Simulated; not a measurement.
# CH3AlFGa: one molecule under many settings

How do the results and run time of CH3AlFGa respond when the settings are drawn wide?

Method: the settings change from run to run; program: unnamed code, Gaussian basis.

## 1. The geometry

The structure was relaxed beforehand with PBE0-D4 in a triple-zeta def2 set.

SMILES `[F][Al]1[CH2][GaH]1`, 7 atoms, charge 0, spin multiplicity 1.

Atoms are counted from 1 here; the program's logs count them from 0.

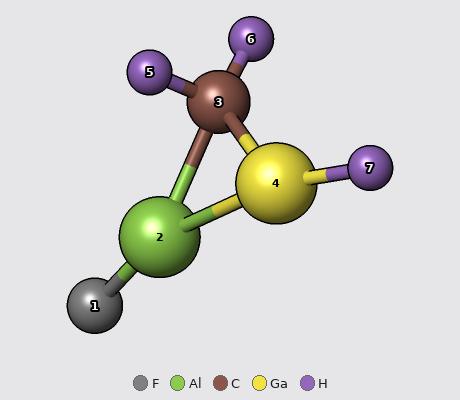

The geometry (fluorine grey, aluminium green, carbon brown, gallium yellow, hydrogen purple); atoms are numbered from 1 in the order of the file.

## 2. wB97X-V/ANO-RCC-VTZP

in.yaml

```yaml
crystal:
  periodic: [false, false, false]
  atoms:
    - {symbol: F, position_ang: [-0.633362, -2.679740, 1.150911]}
    - {symbol: Al, position_ang: [-0.349593, -1.303626, 0.286757]}
    - {symbol: C, position_ang: [0.462883, 0.424138, 0.533596]}
    - {symbol: Ga, position_ang: [-0.549322, 0.552785, -1.227343]}
    - {symbol: H, position_ang: [1.427634, 0.079359, 0.080739]}
    - {symbol: H, position_ang: [0.686662, 1.177209, 1.289408]}
    - {symbol: H, position_ang: [-1.044892, 1.749875, -2.114077]}
basis:
  gaussian: {orbitals: ANO-RCC-VTZP}
hamiltonian: {xc: {name: wB97X-V}}
output: {forces: true}
```

Launch:

```bash
dft run in.yaml --threads 2 --pin off --events-out ev --progress --plain --max-ram 4352MiB
```

The log of the run:

```text
Functional definition: wB97X-V
  name "wB97X-V"
  cite "Mardirossian & Head-Gordon, Phys. Chem. Chem. Phys. 16, 9904 (2014) doi:10.1039/C3CP54374A"
  cite "Becke, J. Chem. Phys. 107, 8554 (1997) doi:10.1063/1.475007"
  cite "Vydrov & Van Voorhis, J. Chem. Phys. 133, 244103 (2010) doi:10.1063/1.3521275"
  parameter omega = 0.3/bohr
  parameter cx = 0.167
  parameter cx1 = 0.603
  parameter cx2 = 1.194
  parameter css0 = 0.556
  parameter css1 = -0.257
  parameter cos0 = 1.219
  parameter cos1 = -1.850
  parameter b = 6.0
  parameter c = 0.01
  exchange = spin_sum(e_x_unif_sr(omega)*poly(b97_u_x, 1 - cx, cx1, cx2)) + cx*exact_x_sr(omega) + exact_x_lr(omega)
  correlation = spin_sum(e_c_pw_same_spin*poly(b97_u_same, css0, css1))
      + integral(e_c_pw_opposite_spin*poly(b97_u_opposite, cos0, cos1)) + vv10(b, c)
1464 factors; their error is unknown
319 factors; integrals over basis functions are off by at most 1.5e-5 eV
mean field evaluation 1: about -63298.0830 eV, gradient 6.1e1 eV
mean field evaluation 2: about -63296.8251 eV, gradient 7.2e1 eV
mean field evaluation 4: about -63305.7904 eV, gradient 4.4e0 eV
mean field evaluation 8: about -63305.8340 eV, gradient 1.7e-1 eV
mean field evaluation 16: about -63306.0098 eV, gradient 8.9e-4 eV
mean field -63306.00982445 eV, -2326.4529506940 hartree, gradient 7.0e-5 eV, S^2 0.000000; 0 other end points of the search recorded, 0 dependent functions left out
the calculation of the forces begins
reference -63306.00982099 eV, -2326.4529505666 hartree; 31, 31 occupied and 148, 148 virtual orbitals, 1464 factors
Total energy: -63306.00982099 eV, -2326.4529505666 hartree
Relativity: scalar
Atom 0 at    -0.633362    -2.679740     1.150911 Å, force    -0.056082    -0.291876     0.151105 eV/Å
Atom 1 at    -0.349593    -1.303626     0.286757 Å, force     0.019546     0.476638    -0.289828 eV/Å
Atom 2 at     0.462883     0.424138     0.533596 Å, force     0.008024     0.015196    -0.071977 eV/Å
Atom 3 at    -0.549322     0.552785    -1.227343 Å, force    -0.079756     0.058525     0.057741 eV/Å
Atom 4 at     1.427634     0.079359     0.080739 Å, force     0.005896     0.021975     0.000731 eV/Å
Atom 5 at     0.686662     1.177209     1.289408 Å, force    -0.022960    -0.023483    -0.019305 eV/Å
Atom 6 at    -1.044892     1.749875    -2.114077 Å, force     0.125332    -0.256975     0.171534 eV/Å
Dipole moment:     0.098710     0.295208    -0.178698 e Å
```

It took 22 s on 2 threads of Arm Neoverse V2, shared host; peak memory 0.77 GiB.

Largest force 0.558 eV/Å, dipole 1.72 D.

## 3. r2SCAN0/def2-TZVPP

in.yaml: that of step 2 with these lines changed.

```diff
@@ -11,4 +11,4 @@
 basis:
-  gaussian: {orbitals: ANO-RCC-VTZP}
-hamiltonian: {xc: {name: wB97X-V}}
+  gaussian: {orbitals: def2-TZVPP}
+hamiltonian: {xc: {name: r2SCAN0}}
 output: {forces: true}
```

The command is unchanged.

The log of the run:

```text
Functional definition: r2SCAN0
  name "r2SCAN0"
  cite "Bursch, Neugebauer, Ehlert & Grimme, J. Chem. Phys. 156, 134105 (2022) doi:10.1063/5.0086040"
  cite "Furness, Kaplan, Ning, Perdew & Sun, J. Phys. Chem. Lett. 11, 8208 (2020) doi:10.1021/acs.jpclett.0c02405"
  cite "Furness, Kaplan, Ning, Perdew & Sun, J. Phys. Chem. Lett. 11, 9248 (2020) doi:10.1021/acs.jpclett.0c03077"
  parent r2scan
  parameter a = 0.25
  parameter k0 = 0.174
  parameter k1 = 0.065
  parameter a1 = 4.9479
  exchange = (1 - a)*r2scan_x(k0 = k0, k1 = k1, a1 = a1) + a*exact_x
  correlation = r2scan_c
1226 factors; their error is unknown
mean field evaluation 1: about -62765.5672 eV, gradient 7.0e1 eV
mean field evaluation 2: about -62743.8379 eV, gradient 1.1e2 eV
mean field evaluation 4: about -62775.5532 eV, gradient 7.7e0 eV
mean field evaluation 8: about -62775.6801 eV, gradient 1.8e-1 eV
mean field evaluation 16: about -62775.8850 eV, gradient 2.1e-4 eV
mean field -62775.88498956 eV, -2306.9712223432 hartree, gradient 3.0e-5 eV, S^2 0.000000; 0 other end points of the search recorded, 0 dependent functions left out
the calculation of the forces begins
reference -62775.88500026 eV, -2306.9712227364 hartree; 31, 31 occupied and 163, 163 virtual orbitals, 1226 factors
Total energy: -62775.88500026 eV, -2306.9712227364 hartree
Atom 0 at    -0.633362    -2.679740     1.150911 Å, force     0.054026     0.243969    -0.157559 eV/Å
Atom 1 at    -0.349593    -1.303626     0.286757 Å, force     0.002669    -0.030575     0.099790 eV/Å
Atom 2 at     0.462883     0.424138     0.533596 Å, force     0.029780    -0.028673    -0.025667 eV/Å
Atom 3 at    -0.549322     0.552785    -1.227343 Å, force    -0.008997     0.014912     0.059268 eV/Å
Atom 4 at     1.427634     0.079359     0.080739 Å, force    -0.119955     0.043586     0.055895 eV/Å
Atom 5 at     0.686662     1.177209     1.289408 Å, force    -0.025102    -0.122709    -0.131941 eV/Å
Atom 6 at    -1.044892     1.749875    -2.114077 Å, force     0.067579    -0.120509     0.100213 eV/Å
Dipole moment:     0.104804     0.287272    -0.152686 e Å
```

It took 7.5 s on 2 threads of Arm Neoverse V2, shared host; peak memory 0.49 GiB.

Largest force 0.295 eV/Å, dipole 1.64 D.

## 4. wB97M-V/aug-cc-pVDZ

This run has coordinates scaled by 0.92, high accuracy.

in.yaml

```yaml
crystal:
  periodic: [false, false, false]
  atoms:
    - {symbol: F, position_ang: [-0.582693, -2.465360, 1.058838]}
    - {symbol: Al, position_ang: [-0.321626, -1.199336, 0.263816]}
    - {symbol: C, position_ang: [0.425852, 0.390207, 0.490908]}
    - {symbol: Ga, position_ang: [-0.505376, 0.508562, -1.129156]}
    - {symbol: H, position_ang: [1.313423, 0.073010, 0.074279]}
    - {symbol: H, position_ang: [0.631729, 1.083032, 1.186255]}
    - {symbol: H, position_ang: [-0.961300, 1.609885, -1.944951]}
basis:
  gaussian: {orbitals: aug-cc-pVDZ}
hamiltonian: {xc: {name: wB97M-V}}
accuracy: high
output: {forces: true}
```

The command is unchanged.

The log of the run:

```text
Functional definition: wB97M-V
  name "wB97M-V"
  cite "Mardirossian & Head-Gordon, J. Chem. Phys. 144, 214110 (2016) doi:10.1063/1.4952647"
  cite "Becke, J. Chem. Phys. 107, 8554 (1997) doi:10.1063/1.475007"
  cite "Vydrov & Van Voorhis, J. Chem. Phys. 133, 244103 (2010) doi:10.1063/1.3521275"
  # Of w^i u^j: cxij and so on, Table III.
  parameter omega = 0.3/bohr
  parameter cx = 0.15
  parameter cx01 = 1.007
  parameter cx10 = 0.259
  parameter css00 = 0.443
  parameter css04 = -1.437
  parameter css10 = -4.535
  parameter css20 = -3.390
  parameter css43 = 4.278
  parameter cos00 = 1.000
  parameter cos10 = 1.358
  parameter cos20 = 2.924
  parameter cos21 = -8.812
  parameter cos60 = -1.390
  parameter cos61 = 9.142
  parameter b = 6.0
  parameter c = 0.01
  gx(w, u) = 1 - cx + cx01*u + cx10*w
  gss(w, u) = css00 + css04*u^4 + css10*w + css20*w^2 + css43*w^4*u^3
  gos(w, u) = cos00 + cos10*w + (cos20 + cos21*u)*w^2 + (cos60 + cos61*u)*w^6
  exchange = spin_sum(e_x_unif_sr(omega)*gx(b97_w, b97_u_x)) + cx*exact_x_sr(omega) + exact_x_lr(omega)
  correlation = spin_sum(e_c_pw_mod_same_spin*gss(b97_w, b97_u_same))
      + integral(e_c_pw_mod_opposite_spin*gos(b97_w_opposite, b97_u_opposite)) + vv10(b, c)
2587 factors; integrals over basis functions are off by at most 4.2e-9 eV
609 factors; integrals over basis functions are off by at most 1.9e-9 eV
mean field evaluation 1: about -62760.9529 eV, gradient 6.8e1 eV
mean field evaluation 2: about -62760.7233 eV, gradient 6.8e1 eV
mean field evaluation 4: about -62771.4459 eV, gradient 2.4e0 eV
mean field evaluation 8: about -62771.5132 eV, gradient 2.0e-1 eV
mean field evaluation 16: about -62771.5138 eV, gradient 3.0e-4 eV
mean field -62771.51380256 eV, -2306.8105841838 hartree, gradient 4.5e-8 eV, S^2 0.000000; 0 other end points of the search recorded, 0 dependent functions left out
the calculation of the forces begins
reference -62771.51381781 eV, -2306.8105847443 hartree; 31, 31 occupied and 105, 105 virtual orbitals, 2587 factors
Total energy: -62771.51381781 eV, -2306.8105847443 hartree
Atom 0 at    -0.582693    -2.465360     1.058838 Å, force    -1.172747    -5.752127     3.579930 eV/Å
Atom 1 at    -0.321626    -1.199336     0.263816 Å, force    -0.089518     1.150599    -2.815344 eV/Å
Atom 2 at     0.425852     0.390207     0.490908 Å, force    -1.231149     1.174056     1.264862 eV/Å
Atom 3 at    -0.505376     0.508562    -1.129156 Å, force    -0.878404     0.025855    -2.265523 eV/Å
Atom 4 at     1.313423     0.073010     0.074279 Å, force     3.193576    -1.197454    -1.394062 eV/Å
Atom 5 at     0.631729     1.083032     1.186255 Å, force     0.825394     2.939064     2.819848 eV/Å
Atom 6 at    -0.961300     1.609885    -1.944951 Å, force    -0.647151     1.660007    -1.189710 eV/Å
Dipole moment:     0.133961     0.256876    -0.049412 e Å
```

It took 85 s on 2 threads of Arm Neoverse V2, shared host; peak memory 1.1 GiB.

Largest force 6.876 eV/Å, dipole 1.41 D.

## 5. wPBEh/def2-SVP

This run has charge -1, multiplicity 2, density fitting with def2-universal-jkfit, a point charge of -1.00 e beside it.

in.yaml

```yaml
crystal:
  periodic: [false, false, false]
  atoms:
    - {symbol: F, position_ang: [-0.633362, -2.679740, 1.150911]}
    - {symbol: Al, position_ang: [-0.349593, -1.303626, 0.286757]}
    - {symbol: C, position_ang: [0.462883, 0.424138, 0.533596]}
    - {symbol: Ga, position_ang: [-0.549322, 0.552785, -1.227343]}
    - {symbol: H, position_ang: [1.427634, 0.079359, 0.080739]}
    - {symbol: H, position_ang: [0.686662, 1.177209, 1.289408]}
    - {symbol: H, position_ang: [-1.044892, 1.749875, -2.114077]}
basis:
  gaussian: {orbitals: def2-SVP, fitting: {mean_field: def2-universal-jkfit}, point_charges: [{charge: -1.00, position_ang: [6.401, 0.001, -0.116]}]}
total_charge: -1
magnetization: {spin_polarized: true, initial_magnetization: 1}
hamiltonian: {xc: {name: wPBEh}}
```

The command is unchanged.

The log of the run:

```text
Functional definition: wPBEh
  name "wPBEh"
  cite "Heyd, Scuseria & Ernzerhof, J. Chem. Phys. 118, 8207 (2003) doi:10.1063/1.1564060"
  cite "Krukau, Vydrov, Izmaylov & Scuseria, J. Chem. Phys. 125, 224106 (2006) doi:10.1063/1.2404663"
  cite "Heyd & Scuseria, J. Chem. Phys. 120, 7274 (2004) doi:10.1063/1.1668634"
  cite "Ernzerhof & Perdew, J. Chem. Phys. 109, 3313 (1998) doi:10.1063/1.476928"
  cite "Perdew, Burke & Ernzerhof, Phys. Rev. Lett. 77, 3865 (1996) doi:10.1103/PhysRevLett.77.3865"
  parent pbe
  parameter a = 0.25
  parameter omega = 0.11/bohr
  exchange = wpbe_x - a*pbe_x_sr(omega) + a*exact_x_sr(omega)
  correlation = pbe_c
600 factors; integrals over basis functions are off by at most 3.5e-1 eV
600 factors; integrals over basis functions are off by at most 1.8e-7 eV
mean field evaluation 1: about -62746.5522 eV, gradient 3.1e1 eV
mean field evaluation 2: about -62729.9994 eV, gradient 5.6e1 eV
mean field evaluation 4: about -62751.4961 eV, gradient 5.4e0 eV
mean field evaluation 8: about -62751.6057 eV, gradient 8.0e-2 eV
mean field evaluation 16: about -62751.6058 eV, gradient 2.9e-4 eV
mean field -62751.60575573 eV, -2306.0789769569 hartree, gradient 3.2e-5 eV, S^2 0.755725; 3 other end points of the search recorded, 0 dependent functions left out
reference -62751.60579805 eV, -2306.0789785124 hartree; 32, 31 occupied and 61, 62 virtual orbitals, 600 factors
Total energy: -62751.60579805 eV, -2306.0789785124 hartree
```

Wall time 4.2 s (2 threads of Arm Neoverse V2, shared host); peak memory 0.33 GiB.

⟨S²⟩ 0.756.

## 6. PBEsol/def2-TZVPD

Set apart from the defaults: density fitting with cc-pVTZ-jkfit, finite nuclei.

in.yaml: that of step 5 with these lines changed.

```diff
@@ -11,5 +11,3 @@
 basis:
-  gaussian: {orbitals: def2-SVP, fitting: {mean_field: def2-universal-jkfit}, point_charges: [{charge: -1.00, position_ang: [6.401, 0.001, -0.116]}]}
-total_charge: -1
-magnetization: {spin_polarized: true, initial_magnetization: 1}
-hamiltonian: {xc: {name: wPBEh}}
+  gaussian: {orbitals: def2-TZVPD, fitting: {mean_field: cc-pVTZ-jkfit}, nuclear_model: gaussian}
+hamiltonian: {xc: {name: PBEsol}}
```

Same command.

The log of the run:

```text
Functional definition: PBEsol
  name "PBEsol"
  cite "Perdew et al., Phys. Rev. Lett. 100, 136406 (2008) doi:10.1103/PhysRevLett.100.136406"
  cite "Perdew, Burke & Ernzerhof, Phys. Rev. Lett. 77, 3865 (1996) doi:10.1103/PhysRevLett.77.3865"
  parent pbesol
  exchange = pbesol_x
  correlation = pbesol_c
576 factors; integrals over basis functions are off by at most 8.4e-1 eV
mean field evaluation 1: about -62682.4326 eV, gradient 9.1e1 eV
mean field evaluation 2: about -62600.4971 eV, gradient 1.7e2 eV
mean field evaluation 4: about -62697.1261 eV, gradient 2.3e1 eV
mean field evaluation 8: about -62699.1003 eV, gradient 4.4e-1 eV
mean field evaluation 16: about -62699.1013 eV, gradient 1.1e-4 eV
mean field -62699.10132120 eV, -2304.1494745766 hartree, gradient 1.5e-5 eV, S^2 0.000000; 0 other end points of the search recorded, 0 dependent functions left out
reference -62699.10138324 eV, -2304.1494768566 hartree; 31, 31 occupied and 170, 170 virtual orbitals, 576 factors
Total energy: -62699.10138324 eV, -2304.1494768566 hartree
```

Wall time 2.7 s (2 threads of Arm Neoverse V2, shared host).

(Continued in part 2 of 2.)
